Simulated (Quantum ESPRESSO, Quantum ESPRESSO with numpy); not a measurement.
# Band extrema and thermoelectric coefficients of Al2O3, part 7 of 7

Wanted: the gap, valleys, effective masses and constant-relaxation-time transport of Al2O3.

Quantum ESPRESSO 7.5; DFT PBEsol, scalar-relativistic, plane waves, GBRV ultrasoft pseudopotentials.

So far. Step 6 (Bands along a path): The path shows a direct gap of 4.05 eV (valence top at Γ, conduction bottom at Γ). Step 9 (Curvature at the band edges): The refined gap is 4.050 eV, within a few meV of the value on the ground-state mesh.

### Step 10. Boltzmann transport at constant relaxation time

Boltzmann transport with one relaxation time: doping only moves the chemical potential, and τ drops out of the Seebeck and Hall coefficients.

This step: DFT PBEsol, scalar-relativistic, plane waves, GBRV ultrasoft pseudopotentials (Quantum ESPRESSO with numpy post-processing).

This step gave:

```
hole density-of-states mass at 300 K     : 1.03 m_e, all valleys
electron density-of-states mass at 300 K : 0.358 m_e, all valleys; rough where light
gap used                                 : 4.050 eV
```

Rigid bands, constant relaxation time; rows that the mesh does not resolve are left out; y agrees with x. Transport, by row, the first 40 of 47 rows:

```
T (K)  doping (cm^-3, + holes)  mu - E_VBM (eV)  S x (uV/K)  S z (uV/K)  sigma/tau x (1/(Ω m s))  sigma/tau z (1/(Ω m s))  kappa_e/tau x (W/(m K s))  kappa_e/tau z (W/(m K s))  S² sigma/tau x (W/(m K² s))  S² sigma/tau z (W/(m K² s))  R_H, B along z (cm³/C)  Lorenz number (1e-8 V²/K²)  conductivity mass (m_e)  minority/majority carriers  mean S with tau ~ 1/DOS (uV/K)
  300                 -1.00e21            4.871       -10.9       -11.7                  5.58e19                  4.46e19                    4.15e14                    3.25e14                       6.66e9                       6.07e9                -0.00628                        2.46                    0.541                    3.90e-84                            -3.6
  300                 -3.00e20            4.459       -24.9       -25.4                  2.03e19                  1.70e19                    1.47e14                    1.22e14                      1.25e10                      1.09e10                 -0.0208                        2.41                    0.441                    1.10e-76                           -12.7
  300                 -1.00e20            4.256       -51.7       -50.9                  7.44e18                  6.32e18                    5.17e13                    4.40e13                      1.99e10                      1.64e10                 -0.0623                        2.32                    0.399                    8.40e-73                             -31
  300                 -3.00e19             4.14      -103.9      -103.4                  2.35e18                  2.01e18                    1.51e13                    1.29e13                      2.54e10                      2.15e10                  -0.208                        2.14                    0.378                    2.50e-70                           -69.6
  300                 -3.00e18             4.04      -269.9      -270.1                  2.42e17                  2.08e17                    1.38e12                    1.17e12                      1.76e10                      1.51e10                   -2.08                        1.89                    0.367                    1.20e-67                          -224.8
  300                 -1.00e18            4.008      -361.6      -361.9                  8.07e16                  6.93e16                    4.52e11                    3.85e11                      1.06e10                       9.07e9                   -6.25                        1.86                    0.366                    1.20e-66                          -315.2
  300                 -1.00e17            3.947      -558.7        -559                  8.08e15                  6.93e15                    4.50e10                    3.83e10                       2.52e9                       2.17e9                   -62.6                        1.85                    0.366                    1.30e-64                          -511.6
  300                  1.00e17           0.1439         697       692.1                  1.60e15                  6.49e15                     9.37e9                    3.42e10                       7.77e8                       3.11e9                    62.9                        1.82                    0.872                    1.30e-64                           638.5
  300                  1.00e18           0.0841       498.9         494                  1.60e16                  6.49e16                    9.38e10                    3.43e11                       3.98e9                      1.58e10                    6.29                        1.82                    0.873                    1.30e-66                           440.5
  300                  3.00e18           0.0551       405.1       399.9                  4.78e16                  1.94e17                    2.82e11                    1.03e12                       7.85e9                      3.11e10                     2.1                        1.83                    0.875                    1.40e-67                           346.9
  300                  1.00e19           0.0217       304.2       298.4                  1.58e17                  6.43e17                    9.44e11                    3.45e12                      1.47e10                      5.73e10                   0.629                        1.85                     0.88                    1.10e-68                           246.5
  300                  3.00e19          -0.0129         217       209.8                  4.68e17                  1.89e18                    2.87e12                    1.04e13                      2.21e10                      8.33e10                   0.209                         1.9                    0.896                    1.00e-69                           160.8
  300                  1.00e20          -0.0639         135       124.3                  1.51e18                  5.91e18                    9.82e12                    3.50e13                      2.75e10                      9.13e10                  0.0628                        2.04                    0.947                    4.20e-71                            82.6
  300                  3.00e20          -0.1381        81.1        66.4                  4.33e18                  1.52e19                    3.01e13                    9.86e13                      2.85e10                      6.72e10                   0.021                        2.21                     1.06                    7.90e-73                            35.2
  300                  1.00e21           -0.276        46.9        29.7                  1.34e19                  3.51e19                    9.83e13                    2.47e14                      2.96e10                      3.10e10                 0.00616                        2.39                     1.36                    1.10e-75                             3.6
  600                 -1.00e21            4.867       -25.7       -23.6                  5.59e19                  4.43e19                    8.07e14                    6.36e14                      3.70e10                      2.47e10                -0.00625                         2.4                    0.542                    1.10e-42                            -7.4
  600                 -3.00e20            4.453       -52.1       -50.5                  2.01e19                  1.68e19                    2.80e14                    2.32e14                      5.46e10                      4.28e10                 -0.0208                        2.32                    0.445                    1.10e-38                           -26.3
  600                 -1.00e20            4.245       -97.5       -96.4                  7.31e18                  6.20e18                    9.44e13                    7.95e13                      6.95e10                      5.76e10                 -0.0625                        2.15                    0.406                    1.90e-36                           -62.9
  600                 -3.00e19            4.116      -174.1      -173.1                  2.29e18                  1.95e18                    2.71e13                    2.30e13                      6.94e10                      5.86e10                  -0.208                        1.97                    0.388                    7.50e-35                            -130
  600                 -1.00e19            4.038      -259.1      -258.2                  7.74e17                  6.62e17                    8.79e12                    7.45e12                      5.19e10                      4.41e10                  -0.625                        1.89                    0.383                    1.00e-33                          -210.8
  600                 -3.00e18            3.968      -359.2      -358.4                  2.33e17                  2.00e17                    2.60e12                    2.21e12                      3.01e10                      2.57e10                   -2.08                        1.85                     0.38                    1.30e-32                          -309.2
  600                 -1.00e18            3.909      -452.7        -452                  7.79e16                  6.67e16                    8.65e11                    7.33e11                      1.60e10                      1.36e10                   -6.25                        1.84                     0.38                    1.20e-31                          -402.3
  600                 -1.00e17            3.789      -650.7        -650                  7.80e15                  6.68e15                    8.63e10                    7.31e10                       3.30e9                       2.82e9                   -62.5                        1.84                     0.38                    1.30e-29                            -600
  600                  1.00e17           0.3478       805.9       784.1                  1.48e15                  5.45e15                    1.89e10                    5.38e10                       9.65e8                       3.35e9                    62.9                        1.81                        1                    1.30e-29                             729
  600                  1.00e18           0.2286       607.6       585.8                  1.48e16                  5.45e16                    1.89e11                    5.38e11                       5.48e9                      1.87e10                    6.29                        1.81                        1                    1.30e-31                           530.8
  600                  3.00e18           0.1714       513.3       491.4                  4.45e16                  1.63e17                    5.67e11                    1.61e12                      1.17e10                      3.94e10                     2.1                        1.81                     1.01                    1.40e-32                           436.4
  600                  1.00e19           0.1078       410.6       388.4                  1.48e17                  5.42e17                    1.89e12                    5.37e12                      2.50e10                      8.17e10                   0.628                        1.82                     1.01                    1.20e-33                           333.7
  600                  3.00e19           0.0472       318.8         296                  4.42e17                  1.60e18                    5.70e12                    1.61e13                      4.49e10                      1.40e11                   0.209                        1.84                     1.02                    1.30e-34                           242.1
  600                  1.00e20          -0.0277       224.4       199.6                  1.45e18                  5.09e18                    1.92e13                    5.32e13                      7.30e10                      2.03e11                  0.0627                        1.91                     1.06                    8.80e-36                             148
  600                  3.00e20          -0.1161       151.3       122.9                  4.22e18                  1.35e19                    5.88e13                    1.53e14                      9.66e10                      2.05e11                  0.0208                        2.06                     1.15                    5.30e-37                            74.8
  600                  1.00e21          -0.2577        97.9        64.6                  1.31e19                  3.26e19                    2.00e14                    4.35e14                      1.25e11                      1.36e11                 0.00599                        2.37                     1.44                    1.00e-38                            14.7
  900                 -1.00e21             4.86       -38.6       -35.2                  5.55e19                  4.38e19                    1.18e15                    9.15e14                      8.26e10                      5.42e10                -0.00626                        2.35                    0.546                    1.10e-28                           -11.2
  900                 -3.00e20            4.442       -76.7       -74.4                  1.99e19                  1.65e19                    3.97e14                    3.26e14                      1.17e11                      9.12e10                 -0.0209                        2.21                    0.451                    7.80e-26                           -41.1
  900                 -1.00e20            4.225      -135.7      -133.9                  7.15e18                  6.04e18                    1.32e14                    1.09e14                      1.32e11                      1.08e11                 -0.0626                        2.03                    0.415                    3.90e-24                           -92.5
  900                 -3.00e19            4.076      -222.3      -220.7                  2.22e18                  1.89e18                    3.83e13                    3.20e13                      1.10e11                      9.20e10                  -0.209                        1.91                      0.4                    8.80e-23                          -173.2
  900                 -1.00e19            3.974      -311.4      -309.9                  7.50e17                  6.38e17                    1.26e13                    1.05e13                      7.27e10                      6.13e10                  -0.626                        1.86                    0.396                    9.90e-22                          -259.9
  900                 -3.00e18            3.875      -413.1      -411.6                  2.26e17                  1.92e17                    3.75e12                    3.14e12                      3.85e10                      3.26e10                   -2.09                        1.84                    0.394                    1.20e-20                          -360.6
  900                 -1.00e18            3.788      -507.1      -505.7                  7.54e16                  6.42e16                    1.25e12                    1.05e12                      1.94e10                      1.64e10                   -6.26                        1.83                    0.393                    1.10e-19                          -454.4
  900                 -1.00e17            3.608      -705.3      -703.9                  7.54e15                  6.42e15                    1.25e11                    1.05e11                       3.75e9                       3.18e9                   -62.6                        1.83                    0.393                    1.10e-17                          -652.5
  900                  1.00e17           0.5801       882.6       844.3                  1.39e15                  4.43e15                    2.98e10                    6.63e10                       1.08e9                       3.16e9                    61.7                        1.94                     1.17                    1.10e-17                           783.9
```

Mean of the diagonal. The Seebeck coefficient by p-type doping:

```
p-type doping (cm^-3)  300 K (μV/K)  600 K (μV/K)  900 K (μV/K)
               1.0e17           695           799           870
               1.0e18           497           600           672
               3.0e18           403           506           577
               1.0e19           302           403           474
               3.0e19           215           311           381
               1.0e20           131           216           282
               3.0e20          76.2           142           202
               1.0e21          41.2          86.8           135
```

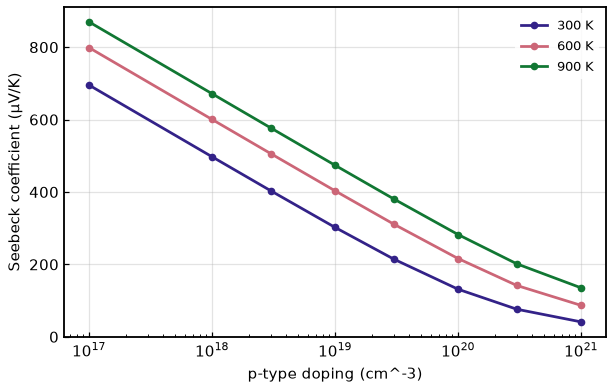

Seebeck coefficient, plotted against p-type doping.

The density of states has structure finer than the step of the table below, so its rows give means over 0.25 eV, whole bins alone (the curve runs from -1.5 to 5.54 eV). Peaks (eV: height): -1.060: 5.35.

Density of states against energy, zero at the valence-band maximum; means over each step:

```
energy (eV)  density of states (states/eV/cell)
      -1.25                                4.43
      -1.00                                4.16
      -0.75                                2.96
      -0.50                                1.54
      -0.25                               0.292
       0.00                              0.0443
       0.25                                   0
       0.50                                   0
       0.75                                   0
       1.00                                   0
       1.25                                   0
       1.50                                   0
       1.75                                   0
       2.00                                   0
       2.25                                   0
       2.50                                   0
       2.75                                   0
       3.00                                   0
       3.25                                   0
       3.50                                   0
       3.75                                   0
       4.00                             0.00409
       4.25                              0.0335
       4.50                              0.0593
       4.75                              0.0869
       5.00                               0.119
       5.25                               0.160
```

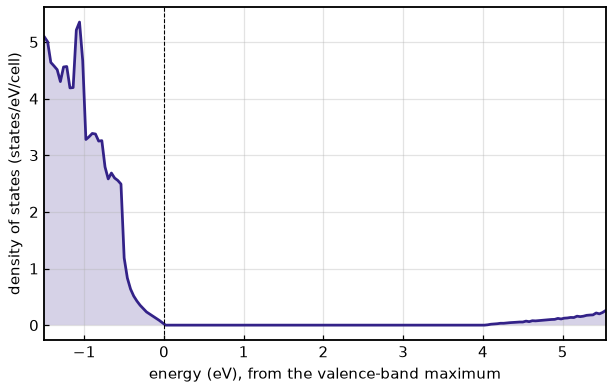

Density of states against energy.

Settings: bands on 12×12×12 points, 1081 star functions (5 a point), sums on 88×88×88; no shift of the gap.

The thermal density-of-states mass of electrons, 0.36 mₑ, agrees with 0.36 mₑ from the curvature and the valley count.

### Step 11. What came out

* gap: 4.050 eV, direct
* valence-band maximum: Γ
* conduction-band minimum: Γ
* electron masses (mₑ): 0.341, 0.341, 0.39
* hole masses (mₑ): 0.369, 1.63, 1.63
* Seebeck coefficient at 300 K, p-type 1e19 cm⁻³ (x, y, z): 304, 304, 298 µV/K

What this shows: Al2O3 has a direct gap of 4.05 eV at this level, from Γ to Γ, with conductivity masses of 0.36 mₑ (from the curvature) for electrons and 0.76 mₑ for holes. The conduction valley is nearly isotropic. At 1e20 cm⁻³ and 300 K the power factor over τ is larger for holes, by a factor of 2.6; equal relaxation times are assumed, which favours heavy bands. Between 1e17 and 1e18 cm⁻³ the Seebeck coefficient of holes falls by 198 µV/K, the (k/e) ln 10 = 198 µV/K a decade of a non-degenerate gas. The Lorenz number goes from 1.82 there (1.86 for one parabolic band at constant τ) to 2.39 at 1e21 cm⁻³, near the degenerate limit of 2.44, in 1e-8 V²/K². Semilocal functionals usually give gaps that are too small, and light masses that are too light along with them.

Wall times in the study that this comes from, which may hold more runs than are used here (Quantum ESPRESSO's pw.x, PBEsol, Al2O3, 5 atoms, cutoff 45 Ry), all on 4 MPI ranks of Arm Neoverse V1, shared host:

| run | k-mesh | dense mesh | runs | wall time |
| --- | --- | --- | --- | --- |
| SCF | 9×9×9 | – | 2 | 36 to 42 s each |
| cell relaxation | 9×9×9 | – | 1 | 4.3 min |
| states at fixed density | 12×12×12 | 12×12×12 | 1 | 48 s |
| bands at fixed density | – | – | 4 | 5.6 to 38 s each |

Each time is that of one step. Some steps read the files of earlier runs, which need not all be listed here.

[Launcher and loader lines and one remark on files are left out of these logs.]

[Logs are printed without paths, hosts, clocks, repeated set-up lines and the standing remarks that a program may print on its own settings, such as how far it seeks lower states.]

[Hosts, paths, dates, database ids (printed as entryN), source tags and the programs' standing remarks are cut or masked in the printed files.]
